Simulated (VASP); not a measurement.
# SrZn₂Ge₂: electron bands

SrZn₂Ge₂ in the tetragonal space group I4/mmm; a = 4.337 Å and c = 10.509 Å. The bands below were computed with PBEsol in VASP (7 × 7 × 7 k-points). Zero is the Fermi level.

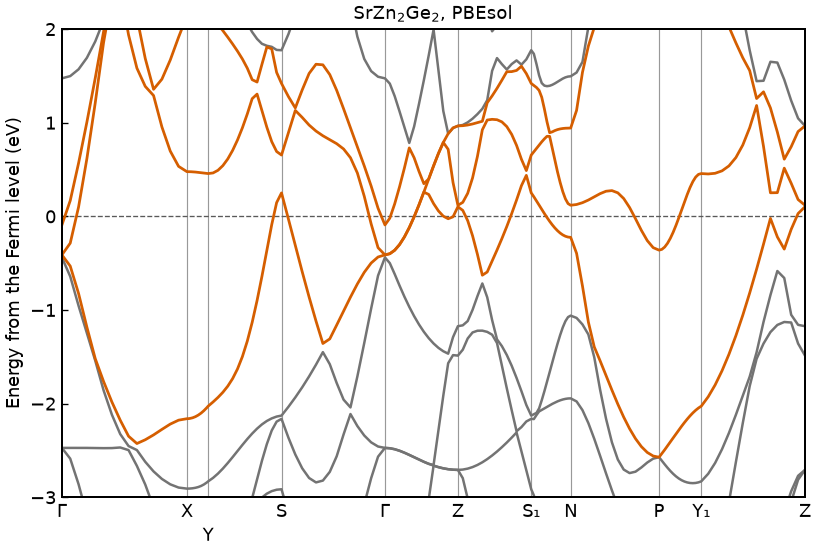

There is no gap: three bands pass through the Fermi level on the path. The lowest of them runs from −2.57 eV at P to 0.44 eV between S₁ and Z (about 7 % of the way from S₁). Another, higher up, runs from −0.41 eV at Γ to 2.43 eV between Γ and X (about 47 % of the way from Γ). The run leaves out spin–orbit coupling, which splits some of these bands by up to a few tenths of an eV. The run says nothing on whether this crystal structure is the stable one.

Cost of the run (VASP, SCF and bands, PBEsol, SrZn2Ge2, 5 atoms, k-mesh 7×7×7, cutoff 410 eV): 81 s of wall time on 4 MPI ranks of AMD EPYC 9R45 (Zen 5), shared host.
